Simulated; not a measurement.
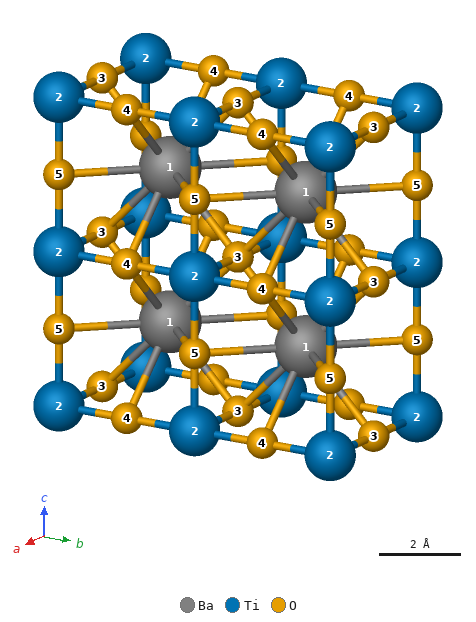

**Figure 1.** The input geometry (ball-and-stick view of the cell of the calculation, repeated 1 × 2 × 2, seen at an oblique angle; atoms are numbered from 1 in the order of the input).

**Single-point calculation of BaTiO3**

BaTiO3 (Pm-3m, 5 atoms in the cell), computed with DFT, PBE, plane waves, PAW, no spin polarisation.

The structure derives from an entry of the Crystallography Open Database. The geometry comes from this level: r2SCAN. Figures and captions count atoms from 1; the log counts them from 0 in places.

The input:
```yaml
crystal:
  lattice:
    - [3.9940959555, 0.0, 0.0]
    - [0.0, 3.9940959555, 0.0]
    - [0.0, 0.0, 3.9940959555]
  atoms:
    - { symbol: Ba, position: [0.5, 0.5, 0.5] }
    - { symbol: Ti, position: [0.0, 0.0, 0.0] }
    - { symbol: O, position: [0.5, 0.0, 0.0] }
    - { symbol: O, position: [0.0, 0.5, 0.0] }
    - { symbol: O, position: [0.0, 0.0, 0.5] }
kpoints:
  mp_grid: { grid: [2, 2, 2] }
  band_path:
    path: [[0.0, 0.0, 0.0], [0.0, 0.5, 0.0], [0.5, 0.5, 0.0], [0.5, 0.5, 0.5]]
    npoints: 1
hamiltonian:
  xc: pbe
scf:
  occupations: { method: fermi_dirac, width: 0.02 }
  n_extra_bands: 5
output:
  forces: true
  stress: true
  eigenvalues: true
basis:
  ecutwfc: 260
```

Hardware: 2 threads of Intel Xeon @ 2.50GHz (Skylake/Cascade Lake), 189 GiB of memory available, shared host.

Run as:
```bash
dft run input.yaml --threads 2 --pin off --max-ram 3686MiB --backend cpu --events-out ev --progress --plain --runs-dir out
```

Output:
```
Warning: basis.ecutwfc = 260 eV is below the records' recommended 420 eV, and the density's cutoff is lower with it unless basis.ecutrho_ratio is high enough to keep the records' density cutoff: compare with a run at a higher cutoff
scf.n_extra_bands = 5 over 20 filled bands (N_el = 40.0): the run solves 25 bands
Engine: dft, x86_64-unknown-linux-gnu
Pseudopotentials: kind: paw
Pseudopotential: Ba, paw, valence charge 10, recommended cutoff 420 eV (normal), Ba.paw
Pseudopotential: Ti, paw, valence charge 12, recommended cutoff 420 eV (normal), Ti.paw
Pseudopotential: O, paw, valence charge 6, recommended cutoff 420 eV (normal), O.paw
Functional definition: PBE
  parameter kappa = 0.804
  parameter beta = 0.06672455060314922
  exchange = pbe_x(kappa = kappa, mu = beta*pi^2/3)
  correlation = pbe_c(beta = beta)
Crystal: 5 atoms, lattice volume = 63.717 Å³
Basis set: ecut = 260 eV, 619 PW (Γ), exchange–correlation on 48×48×48 points (8 copies of the dense FFT grid, shifted against one another)
Bands: 25, of which v1, the nominal top of the filled ones, is band 20 counted from 1 (19 counted from 0)
Symmetry: 48 space group operations
Space group: Pm-3m (ITA 221), of the structure as read, at distance tolerance 4.0e-5 Å
k-points: 4 of 8
Non-local potential: Ba, projectors of the file, l = 0: 3, l = 1: 2, l = 2: 2, l = 3: 2
Non-local potential: Ti, projectors of the file, l = 0: 3, l = 1: 2, l = 2: 3, l = 3: 1
Non-local potential: O, projectors of the file, l = 0: 2, l = 1: 2, l = 2: 1
PAW form: soft (Blöchl's): semilocal exchange-correlation on the pseudo side does not see the compensation charge
PAW one-centre angular grid: Ba, 194 points (default); XC on 64 Gauss nodes
PAW one-centre angular grid: Ti, 590 points (default); XC on 64 Gauss nodes
PAW one-centre angular grid: O, 110 points (default); XC on 64 Gauss nodes
Initial density: superposition of atomic densities (neutral atoms: chi_scale 0, normalization atom), corrected by the library's trained network
Initial wavefunctions: pseudopotential atomic-orbital guess
Functional: x = pbe(κ = 0.804, μ = 0.2195149727645171), c = pbe(β = 0.06672455060314922)
SCF iter   1: F=—  HF=-10154.373702 eV  |F-HF|=—  |Δ(HF+E_count)|=         —  Δρ=3.71e-2  dr2=2.77e-1  ethr=1.77e-3  ⟨swp⟩=6.2  Hψ=481  notcnv=0
preconditioner: auto → Resta (q_TF=auto, 2.525 Å⁻¹)  ε∞=6.0  [insulator: Δε(μ)=1.677 eV  Ē_g=11.817 eV  σ=0.020 eV  W_gap=1.00  n_scr=18 (ndim 8)  ℏωp=26.3 eV  f_vac=0.000  D(μ)=0.00/eV (n_scr^D=0)  ε∞_Penn≈6.0]
SCF iter   2: F=—  HF=-10154.302474 eV  |F-HF|=—  |Δ(HF+E_count)|=   7.12e-2  Δρ=1.61e-2  dr2=6.33e-2  ethr=6.94e-4  ⟨swp⟩=2.0  Hψ=184  notcnv=0  defer=4
SCF iter   3: F=—  HF=-10154.304286 eV  |F-HF|=—  |Δ(HF+E_count)|=   1.81e-3  Δρ=4.28e-3  dr2=5.63e-3  ethr=1.58e-4  ⟨swp⟩=2.2  Hψ=156  notcnv=0  defer=4
SCF iter   4: F=—  HF=-10154.305010 eV  |F-HF|=—  |Δ(HF+E_count)|=   7.24e-4  Δρ=2.99e-4  dr2=3.69e-5  ethr=1.41e-5  ⟨swp⟩=2.0  Hψ=138  notcnv=0  defer=4
SCF iter   5: F=—  HF=-10154.302396 eV  |F-HF|=—  |Δ(HF+E_count)|=   2.61e-3  Δρ=5.87e-5  dr2=3.05e-6  ethr=9.21e-8  ⟨swp⟩=2.0  Hψ=159  notcnv=0  defer=4
SCF iter   6: F=—  HF=-10154.302396 eV  |F-HF|=—  |Δ(HF+E_count)|=   3.31e-7  Δρ=1.50e-5  dr2=1.13e-7  ethr=7.63e-9  ⟨swp⟩=2.2  Hψ=151  notcnv=0  defer=4
SCF iter   7: F=-10154.302396 eV  HF=-10154.302396 eV  |F-HF|=1.46e-9  |Δ(HF+E_count)|=   4.24e-8  Δρ=3.84e-6  dr2=7.49e-9  ethr=2.50e-10  ⟨swp⟩=7.5  Hψ=376  notcnv=0
SCF 1 converged in 7 iterations: F = -10154.302396 eV  dr2 = 7.49e-9
  greatest PAW one-centre occupation: 1.014 electrons in one spin orbital (limit 2), on the Ti atom at site 1 (counted from 0), in its partial waves of l = 1
```

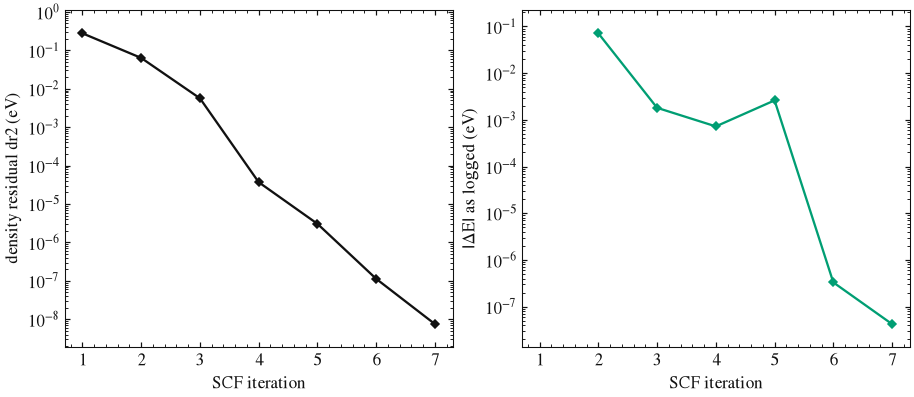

**Figure 2.** Convergence of the self-consistent field: density residual dr2 and size of the energy change against the SCF iteration. The residual falls at every step.

```
NSCF: frozen V_eff on 4 k-points
SCF converged after 7 iterations
Free energy (F): -10154.302396 eV
Harris-Foulkes:  -10154.302396 eV  (|F-HF|=1.46e-9)
Internal energy: -10154.302396 eV  (E = F + TS)
E sigma→0 (E₀):  -10154.302396 eV
Fermi energy:    11.213030 eV
--- Per-component energies (eV) ---
  E_band       = -140.455902
  E_kinetic    = 991.203189
  E_local      = -2077.705514  (includes V_loc(G=0)·N_el)
  E_nonlocal   = 186.429756
  E_hartree    = 809.531555
  E_xc         = -497.230932
  E_vxc        = -553.583095  (∫ρ·V_xc dr)
  E_paw        = -6739.765979  (= ΣΔE_a)
  E_vpaw       = -305.904113  (= ΣTr[D̂ρ^β])
  E_aug_tail   = 0.041738  (compensation charges beyond the density's cutoff)
  E_ewald      = -2826.806210
  E_smearing   = -0.000000  (= −TS)
  E_closure    = 0.000000  (closes the sum)
  Σ components = -10154.302396   (vs F -10154.302396, Δ=0.00e0)
--- Forces (eV/Å), atoms counted from 1 ---
  atom   1  Ba     0.00000000     0.00000000     0.00000000
  atom   2  Ti    -0.00000000     0.00000000     0.00000000
  atom   3  O      0.00000000    -0.00000000     0.00000000
  atom   4  O      0.00000000    -0.00000000    -0.00000000
  atom   5  O      0.00000000    -0.00000000     0.00000000
  max |Σ_I F_I| component: 8.96e-25 eV/Å
--- Stress (GPa, compression-positive) ---
       -0.343288      -0.000000      -0.000000
       -0.000000      -0.343288       0.000000
       -0.000000       0.000000      -0.343288
  P = ⅓ Tr σ = -0.3433 GPa (-3.433 kbar)
--- Band table (eV) ---
  k-point 0: bands = ["-46.8610", "-22.9742", "-22.9742", "-22.9742", "-14.1943", "-6.5973", "-5.9235", "-5.9235", "0.6086", "0.6086", "0.6086", "8.2143", "8.2143", "8.2143", "9.4193", "9.4193", "9.4193", "10.3328", "10.3328", "10.3328", "11.9166", "11.9166", "11.9166", "13.9962", "13.9962"]
  k-point 1: bands = ["-46.8588", "-23.0190", "-22.9714", "-22.9714", "-14.0669", "-6.8213", "-5.8911", "-5.6292", "0.7878", "0.7878", "1.0189", "6.4601", "7.7027", "7.7027", "8.5997", "8.6039", "8.6039", "8.6348", "9.8286", "9.8286", "11.9932", "13.7383", "13.7383", "14.0425", "16.1299"]
  k-point 2: bands = ["-46.8594", "-23.0316", "-23.0316", "-22.9740", "-13.9861", "-6.2540", "-5.8665", "-5.8665", "0.5596", "0.5596", "1.0069", "6.1593", "6.4056", "6.5657", "7.7648", "7.7648", "8.8179", "9.6577", "9.6577", "10.4106", "13.7140", "13.7140", "14.0486", "14.8577", "17.8261"]
  k-point 3: bands = ["-46.8593", "-23.0301", "-23.0301", "-23.0301", "-13.9176", "-5.7034", "-5.7034", "-5.7034", "-0.1239", "-0.1239", "-0.1239", "5.9399", "6.5801", "6.5801", "8.0735", "8.0735", "8.0735", "10.5097", "10.5097", "10.5097", "14.2880", "14.2880", "14.2880", "17.2488", "17.2488"]
```

File bands.tsv:
```
# k_distance	band_0	band_1	band_2	band_3	band_4	band_5	band_6	band_7	band_8	band_9	band_10	band_11	band_12	band_13	band_14	band_15	band_16	band_17	band_18	band_19	band_20	band_21	band_22	band_23	band_24
# fermi_ev = 11.213030
# lock_threshold_ev = 1e-6
# [0, 0, 0] at k_distance = 0.000000
# [0, 0.5, 0] at k_distance = 0.786559
# [0.5, 0.5, 0] at k_distance = 1.573118
# [0.5, 0.5, 0.5] at k_distance = 2.359677
# levels_relative_to = fermi_ev
# free_energy_ev = -10154.302396
# largest_residual_norms_ev = 1.311e-3 6.037e-4 7.478e-4 1.113e-3 1.393e-3 6.280e-4 1.968e-4 2.515e-4 1.596e-4 4.754e-4 5.138e-4 2.545e-4 4.331e-4 7.208e-4 4.451e-4 5.277e-4 5.189e-4 4.840e-4 5.772e-4 6.381e-4 5.510e-4 7.677e-4 8.090e-4 7.603e-4 1.000e-3
0.000000	-58.074007	-34.187191	-34.187191	-34.187191	-25.407322	-17.810364	-17.136489	-17.136489	-10.604456	-10.604456	-10.604456	-2.998712	-2.998712	-2.998712	-1.793724	-1.793724	-1.793724	-0.880236	-0.880236	-0.880236	0.703575	0.703575	0.703575	2.783165	2.783165
0.786559	-58.071854	-34.231991	-34.184444	-34.184444	-25.279903	-18.034355	-17.104096	-16.842199	-10.425251	-10.425251	-10.194147	-4.752953	-3.510299	-3.510299	-2.613339	-2.609163	-2.609163	-2.578213	-1.384479	-1.384479	0.780204	2.525320	2.525320	2.829499	4.916895
1.573118	-58.072426	-34.244610	-34.244610	-34.187025	-25.199121	-17.466989	-17.079525	-17.079525	-10.653417	-10.653417	-10.206178	-5.053724	-4.807464	-4.647315	-3.448200	-3.448200	-2.395149	-1.555315	-1.555315	-0.802438	2.500970	2.500970	2.835583	3.644667	6.613038
2.359677	-58.072287	-34.243180	-34.243180	-34.243180	-25.130595	-16.916399	-16.916399	-16.916399	-11.336893	-11.336893	-11.336893	-5.273164	-4.632924	-4.632924	-3.139569	-3.139569	-3.139569	-0.703289	-0.703289	-0.703289	3.075012	3.075012	3.075012	6.035730	6.035730
```

Results in brief:

```json
{"quantity": "outcome", "value": "converged"}
{"quantity": "space group (tolerance 0.01 Å)", "value": "Pm-3m (221)"}
{"quantity": "electrons treated", "value": "40"}
{"quantity": "free energy", "value": "−10154.3024 eV"}
{"quantity": "Fermi energy", "value": "11.213 eV"}
{"quantity": "gap on the k-point mesh", "value": "1.41 eV"}
{"quantity": "pressure", "value": "−0.34 GPa"}
{"quantity": "largest force (length of the vector)", "value": "under 0.001 eV/Å"}
{"quantity": "wall time", "value": "1.5 s (CPU time 2.2 s)"}
{"quantity": "peak memory", "value": "0.31 GiB"}
```

Notes:

The program warns: the cutoff is below the recommended one. The k-point mesh is coarse for a cell of this size, so the results may not be converged.
